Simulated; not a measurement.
# CH5NS2: a spread of methods and bases

Aim: run CH5NS2 under a spread of inputs, and see what each costs and gives.

Method: the settings change from run to run; program: unnamed code, Gaussian basis.

**1. The geometry**

The geometry comes from an earlier relaxation with PBE0-D4 in a triple-zeta def2 set; it is a stationary point, not always the lowest conformer.

9 atoms, charge 0, spin multiplicity 1.

Atoms are counted from 1 here; the program's logs count them from 0.

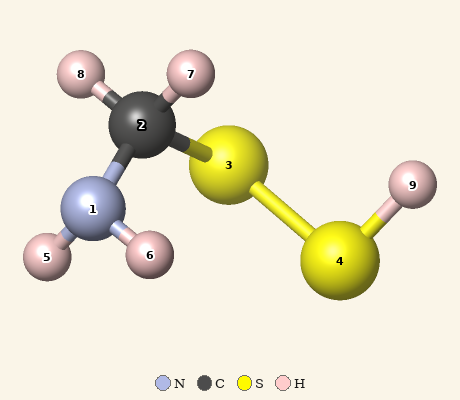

The structure; nitrogen light blue, carbon dark grey, sulfur yellow, hydrogen pink; atoms are numbered from 1 in the order of the file.

**2. CAM-B3LYP/6-31++G****

Set apart from the defaults: D4 dispersion.

Input file in.yaml:

```yaml
crystal:
  periodic: [false, false, false]
  atoms:
    - {symbol: N, position_ang: [-0.779659, 1.179519, -0.123613]}
    - {symbol: C, position_ang: [0.294540, 0.439197, -0.688525]}
    - {symbol: S, position_ang: [0.185048, -1.405901, -0.629815]}
    - {symbol: S, position_ang: [-0.006414, -1.743683, 1.370371]}
    - {symbol: H, position_ang: [-1.663418, 0.937565, -0.553722]}
    - {symbol: H, position_ang: [-0.855403, 0.997945, 0.870265]}
    - {symbol: H, position_ang: [1.232858, 0.720794, -0.209089]}
    - {symbol: H, position_ang: [0.383252, 0.642057, -1.759769]}
    - {symbol: H, position_ang: [1.297697, -1.813892, 1.706698]}
basis:
  gaussian: {orbitals: "6-31++G**"}
hamiltonian: {xc: {name: CAM-B3LYP}, dispersion: d4}
output: {forces: true}
```

The run is started by

```
$ dft run in.yaml --threads 2 --pin off --events-out ev --progress --plain --max-ram 4352MiB
```

The program printed, shortened:

```text
Functional definition: CAM-B3LYP
  name "CAM-B3LYP"
  cite "Yanai, Tew & Handy, Chem. Phys. Lett. 393, 51 (2004) doi:10.1016/j.cplett.2004.06.011"
  cite "Iikura, Tsuneda, Yanai & Hirao, J. Chem. Phys. 115, 3540 (2001) doi:10.1063/1.1383587"
  cite "Becke, Phys. Rev. A 38, 3098 (1988) doi:10.1103/PhysRevA.38.3098"
  cite "Lee, Yang & Parr, Phys. Rev. B 37, 785 (1988) doi:10.1103/PhysRevB.37.785"
  cite "Vosko, Wilk & Nusair, Can. J. Phys. 58, 1200 (1980) doi:10.1139/p80-159"
[...]
  # Exact exchange under (alpha + beta erf(omega r))/r, Becke's under what is left of 1/r.
[...]
1018 factors; integrals over basis functions are off by at most 1.1e-3 eV
346 factors; integrals over basis functions are off by at most 2.7e-5 eV
[...]
mean field -24277.67835853 eV, -892.1882236746 hartree, gradient 4.3e-5 eV, S^2 0.000000; 0 other end points of the search recorded, 0 dependent functions left out
[...]
reference -24277.67851510 eV, -892.1882294284 hartree; 25, 25 occupied and 89, 89 virtual orbitals, 1018 factors
Total energy: -24277.85458666 eV, -892.1946999387 hartree
Atom 0 at    -0.779659     1.179519    -0.123613 Å, force    -0.087863    -0.010122     0.085973 eV/Å
Atom 1 at     0.294540     0.439197    -0.688525 Å, force     0.253400     0.007986    -0.176504 eV/Å
Atom 2 at     0.185048    -1.405901    -0.629815 Å, force    -0.007444    -0.108217    -0.631280 eV/Å
Atom 3 at    -0.006414    -1.743683     1.370371 Å, force    -0.020882    -0.123234     0.605691 eV/Å
Atom 4 at    -1.663418     0.937565    -0.553722 Å, force    -0.124664     0.047214    -0.070896 eV/Å
Atom 5 at    -0.855403     0.997945     0.870265 Å, force    -0.030585     0.089924     0.125607 eV/Å
Atom 6 at     1.232858     0.720794    -0.209089 Å, force     0.015848     0.067436     0.014605 eV/Å
Atom 7 at     0.383252     0.642057    -1.759769 Å, force     0.003582     0.036042     0.007264 eV/Å
Atom 8 at     1.297697    -1.813892     1.706698 Å, force    -0.001393    -0.007029     0.039542 eV/Å
Dipole moment:     0.132908     0.106739     0.072940 e Å
```

Run time: 2.9 s. Hardware: 2 threads of Arm Neoverse V2, shared host; peak memory 0.25 GiB.

Largest force 0.641 eV/Å, dipole 0.89 D.

**3. B3LYP5/aug-cc-pVTZ**

This run has high accuracy.

Changes to in.yaml since step 2:

```diff
@@ -13,4 +13,4 @@
 basis:
-  gaussian: {orbitals: "6-31++G**"}
-hamiltonian: {xc: {name: CAM-B3LYP}, dispersion: d4}
-output: {forces: true}
+  gaussian: {orbitals: aug-cc-pVTZ}
+hamiltonian: {xc: {name: B3LYP5}}
+accuracy: high
```

The command is unchanged.

The program printed, shortened:

```text
Functional definition: B3LYP5
  name "B3LYP5"
  cite "Stephens, Devlin, Chabalowski & Frisch, J. Phys. Chem. 98, 11623 (1994) doi:10.1021/j100096a001"
  cite "Becke, Phys. Rev. A 38, 3098 (1988) doi:10.1103/PhysRevA.38.3098"
  cite "Lee, Yang & Parr, Phys. Rev. B 37, 785 (1988) doi:10.1103/PhysRevB.37.785"
  cite "Vosko, Wilk & Nusair, Can. J. Phys. 58, 1200 (1980) doi:10.1139/p80-159"
[...]
4702 factors; integrals over basis functions are off by at most 3.7e-9 eV
[...]
mean field -24277.30635408 eV, -892.1745527631 hartree, gradient 3.1e-8 eV, S^2 0.000000; 0 other end points of the search recorded, 0 dependent functions left out
reference -24277.30639802 eV, -892.1745543781 hartree; 25, 25 occupied and 282, 282 virtual orbitals, 4702 factors
Total energy: -24277.30639802 eV, -892.1745543781 hartree
```

Wall time 44 s (2 threads of Arm Neoverse V2, shared host); peak memory 3 GiB.

**4. revPBE0/def2-TZVP**

Set apart from the defaults: atoms shaken by 0.03 Å, density fitting with def2-universal-jkfit, D3(BJ) dispersion.

Input file in.yaml:

```yaml
crystal:
  periodic: [false, false, false]
  atoms:
    - {symbol: N, position_ang: [-0.778913, 1.197751, -0.154550]}
    - {symbol: C, position_ang: [0.321894, 0.449936, -0.723516]}
    - {symbol: S, position_ang: [0.223742, -1.428609, -0.608003]}
    - {symbol: S, position_ang: [-0.012777, -1.739101, 1.351526]}
    - {symbol: H, position_ang: [-1.606801, 0.953938, -0.619941]}
    - {symbol: H, position_ang: [-0.832712, 0.976149, 0.848807]}
    - {symbol: H, position_ang: [1.278708, 0.733073, -0.198368]}
    - {symbol: H, position_ang: [0.402336, 0.689118, -1.772038]}
    - {symbol: H, position_ang: [1.278651, -1.844237, 1.690688]}
basis:
  gaussian: {orbitals: def2-TZVP, fitting: {mean_field: def2-universal-jkfit}}
hamiltonian: {xc: {name: revPBE0}, dispersion: d3bj}
```

Same command.

The program printed, shortened:

```text
Functional definition: revPBE0
  name "revPBE0"
  cite "Zhang & Yang, Phys. Rev. Lett. 80, 890 (1998) doi:10.1103/PhysRevLett.80.890"
  cite "Adamo & Barone, J. Chem. Phys. 110, 6158 (1999) doi:10.1063/1.478522"
  cite "Perdew, Burke & Ernzerhof, Phys. Rev. Lett. 77, 3865 (1996) doi:10.1103/PhysRevLett.77.3865"
[...]
498 factors; integrals over basis functions are off by at most 5.4e-1 eV
[...]
mean field -24276.38403384 eV, -892.1406581194 hartree, gradient 3.4e-5 eV, S^2 0.000000; 0 other end points of the search recorded, 0 dependent functions left out
reference -24276.38406600 eV, -892.1406593015 hartree; 25, 25 occupied and 141, 141 virtual orbitals, 498 factors
Total energy: -24276.86268127 eV, -892.1582480880 hartree
```

Run time: 1.8 s. Hardware: 2 threads of Arm Neoverse V2, shared host.

**5. PBEsol/def2-mTZVPP**

This run has atoms shaken by 0.08 Å, D4 dispersion.

Input file in.yaml:

```yaml
crystal:
  periodic: [false, false, false]
  atoms:
    - {symbol: N, position_ang: [-0.596846, 1.282184, -0.119178]}
    - {symbol: C, position_ang: [0.355745, 0.442144, -0.656649]}
    - {symbol: S, position_ang: [0.087463, -1.462442, -0.549735]}
    - {symbol: S, position_ang: [-0.050017, -1.648119, 1.380386]}
    - {symbol: H, position_ang: [-1.594471, 0.865265, -0.612257]}
    - {symbol: H, position_ang: [-0.724608, 0.911865, 0.941729]}
    - {symbol: H, position_ang: [1.226007, 0.818346, -0.098142]}
    - {symbol: H, position_ang: [0.382786, 0.491512, -1.756192]}
    - {symbol: H, position_ang: [1.205266, -1.793873, 1.705664]}
basis:
  gaussian: {orbitals: def2-mTZVPP}
hamiltonian: {xc: {name: PBEsol}, dispersion: d4}
output: {forces: true}
```

Launched as before.

The program printed, shortened:

```text
Functional definition: PBEsol
  name "PBEsol"
  cite "Perdew et al., Phys. Rev. Lett. 100, 136406 (2008) doi:10.1103/PhysRevLett.100.136406"
  cite "Perdew, Burke & Ernzerhof, Phys. Rev. Lett. 77, 3865 (1996) doi:10.1103/PhysRevLett.77.3865"
  parent pbesol
[...]
1124 factors; their error is unknown
[...]
mean field -24222.07932697 eV, -890.1449969511 hartree, gradient 5.2e-5 eV, S^2 0.000000; 0 other end points of the search recorded, 0 dependent functions left out
[...]
reference -24222.07935646 eV, -890.1449980349 hartree; 25, 25 occupied and 97, 97 virtual orbitals, 1124 factors
Total energy: -24222.14679875 eV, -890.1474764933 hartree
Atom 0 at    -0.596846     1.282184    -0.119178 Å, force    -5.717514    -2.171954     1.206589 eV/Å
Atom 1 at     0.355745     0.442144    -0.656649 Å, force     1.115560    -0.640924    -0.664731 eV/Å
Atom 2 at     0.087463    -1.462442    -0.549735 Å, force     0.521890     0.920774    -2.211759 eV/Å
Atom 3 at    -0.050017    -1.648119     1.380386 Å, force    -2.091732    -0.241452     2.420973 eV/Å
Atom 4 at    -1.594471     0.865265    -0.612257 Å, force     2.638115     1.735670     1.737970 eV/Å
Atom 5 at    -0.724608     0.911865     0.941729 Å, force     0.220959     1.069738    -2.270532 eV/Å
Atom 6 at     1.226007     0.818346    -0.098142 Å, force     1.106642    -0.980458    -0.597209 eV/Å
Atom 7 at     0.382786     0.491512    -1.756192 Å, force     0.474873     0.515615    -0.061446 eV/Å
Atom 8 at     1.205266    -1.793873     1.705664 Å, force     1.731206    -0.207009     0.440146 eV/Å
Dipole moment:     0.103470     0.068892     0.051617 e Å
```

Run time: 1.7 s. Hardware: 2 threads of Arm Neoverse V2, shared host.

Largest force 6.234 eV/Å, dipole 0.65 D.

**6. LC-wPBE/def2-mTZVPP**

Options: charge +1, multiplicity 2, atoms shaken by 0.08 Å, a grid of angular degree 47.

Input file in.yaml:

```yaml
crystal:
  periodic: [false, false, false]
  atoms:
    - {symbol: N, position_ang: [-0.806263, 1.211397, -0.279078]}
    - {symbol: C, position_ang: [0.158038, 0.521701, -0.829903]}
    - {symbol: S, position_ang: [0.188873, -1.471509, -0.531823]}
    - {symbol: S, position_ang: [0.032558, -1.648034, 1.342839]}
    - {symbol: H, position_ang: [-1.779841, 0.915190, -0.655562]}
    - {symbol: H, position_ang: [-0.873685, 1.006810, 0.910760]}
    - {symbol: H, position_ang: [1.301903, 0.739558, -0.402799]}
    - {symbol: H, position_ang: [0.338533, 0.589199, -1.689632]}
    - {symbol: H, position_ang: [1.330380, -1.729472, 1.731321]}
basis:
  gaussian: {orbitals: def2-mTZVPP, final_grid: {core_spheres: 20, valence_spheres: 16, degree: 47}}
total_charge: 1
magnetization: {spin_polarized: true, initial_magnetization: 1}
hamiltonian: {xc: {name: LC-wPBE}}
output: {forces: true}
```

The command is unchanged.

The program printed, shortened:

```text
Functional definition: LC-wPBE
  name "LC-wPBE"
  cite "Vydrov & Scuseria, J. Chem. Phys. 125, 234109 (2006) doi:10.1063/1.2409292"
  cite "Heyd & Scuseria, J. Chem. Phys. 120, 7274 (2004) doi:10.1063/1.1668634"
  cite "Ernzerhof & Perdew, J. Chem. Phys. 109, 3313 (1998) doi:10.1063/1.476928"
  cite "Perdew, Burke & Ernzerhof, Phys. Rev. Lett. 77, 3865 (1996) doi:10.1103/PhysRevLett.77.3865"
  parent pbe
[...]
1124 factors; their error is unknown
399 factors; integrals over basis functions are off by at most 2.5e-5 eV
[...]
mean field -24261.13414471 eV, -891.5802350307 hartree, gradient 2.0e-5 eV, S^2 0.772427; 2 other end points of the search recorded, 0 dependent functions left out
[...]
reference -24261.13414471 eV, -891.5802350309 hartree; 25, 24 occupied and 97, 98 virtual orbitals, 1124 factors
Total energy: -24261.13414471 eV, -891.5802350309 hartree
Atom 0 at    -0.806263     1.211397    -0.279078 Å, force    -4.313015    -2.228385     4.943816 eV/Å
Atom 1 at     0.158038     0.521701    -0.829903 Å, force     3.755294     0.298549    13.023909 eV/Å
Atom 2 at     0.188873    -1.471509    -0.531823 Å, force     0.285775    -0.266029    -1.968492 eV/Å
Atom 3 at     0.032558    -1.648034     1.342839 Å, force    -0.146187    -0.283006     2.266577 eV/Å
Atom 4 at    -1.779841     0.915190    -0.655562 Å, force     1.897304     1.412670     0.500009 eV/Å
Atom 5 at    -0.873685     1.006810     0.910760 Å, force     0.357579     1.363807    -4.589672 eV/Å
Atom 6 at     1.301903     0.739558    -0.402799 Å, force    -3.160561    -0.627557    -0.334042 eV/Å
Atom 7 at     0.338533     0.589199    -1.689632 Å, force     1.373680     0.495121   -13.754478 eV/Å
Atom 8 at     1.330380    -1.729472     1.731321 Å, force    -0.049870    -0.165171    -0.087628 eV/Å
Dipole moment:    -0.004473     0.387443     0.109304 e Å
```

It took 14 s on 2 threads of Arm Neoverse V2, shared host; peak memory 0.4 GiB.

Largest force 13.832 eV/Å, ⟨S²⟩ 0.772.

**7. r2SCANh/cc-pVDZ**

This run has multiplicity 3, D4 dispersion, high accuracy.

Input file in.yaml:

```yaml
crystal:
  periodic: [false, false, false]
  atoms:
    - {symbol: N, position_ang: [-0.779659, 1.179519, -0.123613]}
    - {symbol: C, position_ang: [0.294540, 0.439197, -0.688525]}
    - {symbol: S, position_ang: [0.185048, -1.405901, -0.629815]}
    - {symbol: S, position_ang: [-0.006414, -1.743683, 1.370371]}
    - {symbol: H, position_ang: [-1.663418, 0.937565, -0.553722]}
    - {symbol: H, position_ang: [-0.855403, 0.997945, 0.870265]}
    - {symbol: H, position_ang: [1.232858, 0.720794, -0.209089]}
    - {symbol: H, position_ang: [0.383252, 0.642057, -1.759769]}
    - {symbol: H, position_ang: [1.297697, -1.813892, 1.706698]}
basis:
  gaussian: {orbitals: cc-pVDZ}
magnetization: {spin_polarized: true, initial_magnetization: 2}
hamiltonian: {xc: {name: r2SCANh}, dispersion: d4}
accuracy: high
```

Launched as before.

The program printed, shortened:

```text
Functional definition: r2SCANh
  name "r2SCANh"
  cite "Bursch, Neugebauer, Ehlert & Grimme, J. Chem. Phys. 156, 134105 (2022) doi:10.1063/5.0086040"
  cite "Furness, Kaplan, Ning, Perdew & Sun, J. Phys. Chem. Lett. 11, 8208 (2020) doi:10.1021/acs.jpclett.0c02405"
  cite "Furness, Kaplan, Ning, Perdew & Sun, J. Phys. Chem. Lett. 11, 9248 (2020) doi:10.1021/acs.jpclett.0c03077"
  parent r2scan
[...]
2146 factors; integrals over basis functions are off by at most 4.0e-9 eV
[...]
mean field -24272.10702464 eV, -891.9834809305 hartree, gradient 4.9e-8 eV, S^2 2.007651; 3 other end points of the search recorded, 0 dependent functions left out
reference -24272.10702619 eV, -891.9834809876 hartree; 26, 24 occupied and 63, 65 virtual orbitals, 2146 factors
Total energy: -24272.15906912 eV, -891.9853935297 hartree
```

It took 21 s on 2 threads of Arm Neoverse V2, shared host; peak memory 0.61 GiB.

⟨S²⟩ 2.008.

**8. r2SCAN0/STO-3G**

Options: density fitting with cc-pVTZ-jkfit, D3(BJ) dispersion.

Changes to in.yaml since step 7:

```diff
@@ -13,5 +13,3 @@
 basis:
-  gaussian: {orbitals: cc-pVDZ}
-magnetization: {spin_polarized: true, initial_magnetization: 2}
-hamiltonian: {xc: {name: r2SCANh}, dispersion: d4}
-accuracy: high
+  gaussian: {orbitals: STO-3G, fitting: {mean_field: cc-pVTZ-jkfit}}
+hamiltonian: {xc: {name: r2SCAN0}, dispersion: d3bj}
```

Launched as before.

The program printed, shortened:

```text
Warning: the engine holds no damping parameters fitted to this dispersion correction and functional, so the run takes those fitted to r2scan0 beside the three-body term, which d3bj leaves out (hamiltonian.dispersion, under Limitations)
Functional definition: r2SCAN0
  name "r2SCAN0"
  cite "Bursch, Neugebauer, Ehlert & Grimme, J. Chem. Phys. 156, 134105 (2022) doi:10.1063/5.0086040"
  cite "Furness, Kaplan, Ning, Perdew & Sun, J. Phys. Chem. Lett. 11, 8208 (2020) doi:10.1021/acs.jpclett.0c02405"
  cite "Furness, Kaplan, Ning, Perdew & Sun, J. Phys. Chem. Lett. 11, 9248 (2020) doi:10.1021/acs.jpclett.0c03077"
  parent r2scan
[...]
550 factors; integrals over basis functions are off by at most 8.3e-4 eV
[...]
mean field -24004.07818808 eV, -882.1336028634 hartree, gradient 4.1e-5 eV, S^2 0.000000; 0 other end points of the search recorded, 0 dependent functions left out
reference -24004.07819241 eV, -882.1336030226 hartree; 25, 25 occupied and 8, 8 virtual orbitals, 550 factors
Total energy: -24004.14803247 eV, -882.1361695972 hartree
```

Run time: 1 s. Hardware: 2 threads of Arm Neoverse V2, shared host.

**9. LC-wPBE/aug-pcseg-2**

Options: the search for lower states set to off.

Changes to in.yaml since step 8:

```diff
@@ -13,3 +13,4 @@
 basis:
-  gaussian: {orbitals: STO-3G, fitting: {mean_field: cc-pVTZ-jkfit}}
-hamiltonian: {xc: {name: r2SCAN0}, dispersion: d3bj}
+  gaussian: {orbitals: aug-pcseg-2}
+hamiltonian: {xc: {name: LC-wPBE}}
+scf: {lower_state_search: off}
```

Launched as before.

The program printed, shortened:

```text
Functional definition: LC-wPBE
  name "LC-wPBE"
  cite "Vydrov & Scuseria, J. Chem. Phys. 125, 234109 (2006) doi:10.1063/1.2409292"
  cite "Heyd & Scuseria, J. Chem. Phys. 120, 7274 (2004) doi:10.1063/1.1668634"
  cite "Ernzerhof & Perdew, J. Chem. Phys. 109, 3313 (1998) doi:10.1063/1.476928"
  cite "Perdew, Burke & Ernzerhof, Phys. Rev. Lett. 77, 3865 (1996) doi:10.1103/PhysRevLett.77.3865"
  parent pbe
[...]
1349 factors; their error is unknown
701 factors; integrals over basis functions are off by at most 4.0e-5 eV
[...]
mean field -24273.94399600 eV, -892.0509883829 hartree, gradient 4.2e-6 eV, S^2 0.000000; 0 other end points of the search recorded, 0 dependent functions left out
reference -24273.94399601 eV, -892.0509883832 hartree; 25, 25 occupied and 282, 282 virtual orbitals, 1349 factors
Total energy: -24273.94399601 eV, -892.0509883832 hartree
Checks for a lower state left out: stability, starts, cluster_reference, orbital_swaps, neighbouring_geometries, increment
```

Wall time 4.6 s (2 threads of Arm Neoverse V2, shared host); peak memory 0.71 GiB.

**10. rPW86-PBE/6-31++G****

Options: atoms shaken by 0.08 Å, finite nuclei, D4 dispersion.

Input file in.yaml:

```yaml
crystal:
  periodic: [false, false, false]
  atoms:
    - {symbol: N, position_ang: [-0.799611, 1.220226, -0.101925]}
    - {symbol: C, position_ang: [0.309915, 0.471941, -0.630951]}
    - {symbol: S, position_ang: [0.226723, -1.291529, -0.729121]}
    - {symbol: S, position_ang: [0.190758, -1.797033, 1.370186]}
    - {symbol: H, position_ang: [-1.570177, 0.834424, -0.322354]}
    - {symbol: H, position_ang: [-0.906558, 1.138425, 0.845842]}
    - {symbol: H, position_ang: [1.376522, 0.854380, -0.104732]}
    - {symbol: H, position_ang: [0.412160, 0.739904, -1.722812]}
    - {symbol: H, position_ang: [1.305554, -1.851746, 1.656206]}
basis:
  gaussian: {orbitals: "6-31++G**", nuclear_model: gaussian}
hamiltonian: {xc: {name: rPW86-PBE}, dispersion: d4}
output: {forces: true}
```

Same command.

The program printed, shortened:

```text
Functional definition: rPW86-PBE
  name "rPW86-PBE"
  cite "Murray, Lee & Langreth, J. Chem. Theory Comput. 5, 2754 (2009) doi:10.1021/ct900365q"
  cite "Perdew, Burke & Ernzerhof, Phys. Rev. Lett. 77, 3865 (1996) doi:10.1103/PhysRevLett.77.3865"
  parent pbe
[...]
1198 factors; their error is unknown
[...]
mean field -24301.53425475 eV, -893.0649116906 hartree, gradient 1.5e-5 eV, S^2 0.000000; 0 other end points of the search recorded, 0 dependent functions left out
[...]
reference -24301.53441807 eV, -893.0649176925 hartree; 25, 25 occupied and 89, 89 virtual orbitals, 1198 factors
Total energy: -24301.76727240 eV, -893.0734749313 hartree
Atom 0 at    -0.799611     1.220226    -0.101925 Å, force     6.704945     3.552588    -0.124491 eV/Å
Atom 1 at     0.309915     0.471941    -0.630951 Å, force     2.882662     2.682214     0.051907 eV/Å
Atom 2 at     0.226723    -1.291529    -0.729121 Å, force     0.246759    -1.729751     0.824967 eV/Å
Atom 3 at     0.190758    -1.797033     1.370186 Å, force    -9.196415     0.320206    -2.314752 eV/Å
Atom 4 at    -1.570177     0.834424    -0.322354 Å, force    -7.720075    -3.577125    -3.503558 eV/Å
Atom 5 at    -0.906558     1.138425     0.845842 Å, force     0.780335     0.095797     3.862415 eV/Å
Atom 6 at     1.376522     0.854380    -0.104732 Å, force    -2.685280    -0.912524    -1.211992 eV/Å
Atom 7 at     0.412160     0.739904    -1.722812 Å, force     0.071543    -0.084481     0.622824 eV/Å
Atom 8 at     1.305554    -1.851746     1.656206 Å, force     8.915526    -0.346925     1.792680 eV/Å
Dipole moment:     0.153520     0.051113     0.097914 e Å
```

Wall time 5 s (2 threads of Arm Neoverse V2, shared host).

Largest force 9.489 eV/Å, dipole 0.91 D.

**11. All runs side by side**

```tsv
level	charge	multiplicity	geometry	functions	energy (eV)	time
CAM-B3LYP/6-31++G**	0	1	relaxed	114	-24277.855	2.9 s
B3LYP5/aug-cc-pVTZ	0	1	relaxed	307	-24277.306	44 s
revPBE0/def2-TZVP	0	1	shaken	166	-24276.863	1.8 s
PBEsol/def2-mTZVPP	0	1	shaken	122	-24222.147	1.7 s
LC-wPBE/def2-mTZVPP	1	2	shaken	122	-24261.134	14 s
r2SCANh/cc-pVDZ	0	3	relaxed	89	-24272.159	21 s
r2SCAN0/STO-3G	0	1	relaxed	33	-24004.148	1 s
LC-wPBE/aug-pcseg-2	0	1	relaxed	307	-24273.944	4.6 s
rPW86-PBE/6-31++G**	0	1	shaken	114	-24301.767	5 s
```

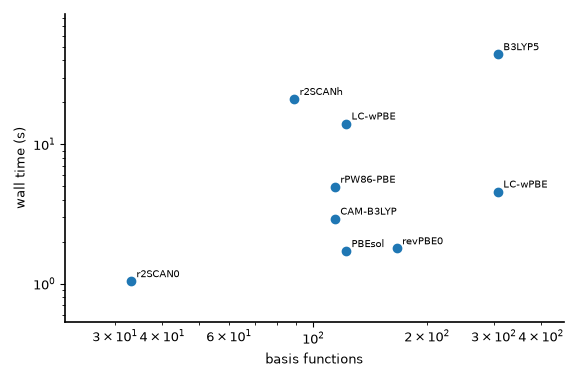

Wall time against the number of basis functions (shared host).

**12. Results**

| quantity | value |
| --- | --- |
| runs | 9 |
| quickest | r2SCAN0/STO-3G, 1 s |
| slowest | B3LYP5/aug-cc-pVTZ, 44 s |
| spread of total energies, same state and geometry | 273.7 eV |

Run time spans a factor of 42, from r2SCAN0/STO-3G to B3LYP5/aug-cc-pVTZ. The jobs differ in tasks and options as well as level. The totals spread over 274 eV; they can't be compared across methods or bases. At the PBE0-D4/def2-TZVP geometry and in the same state, runs without warnings or point charges leave forces up to 0.64 eV/Å (CAM-B3LYP/6-31++G**), against 9.5 eV/Å where the atoms were moved.
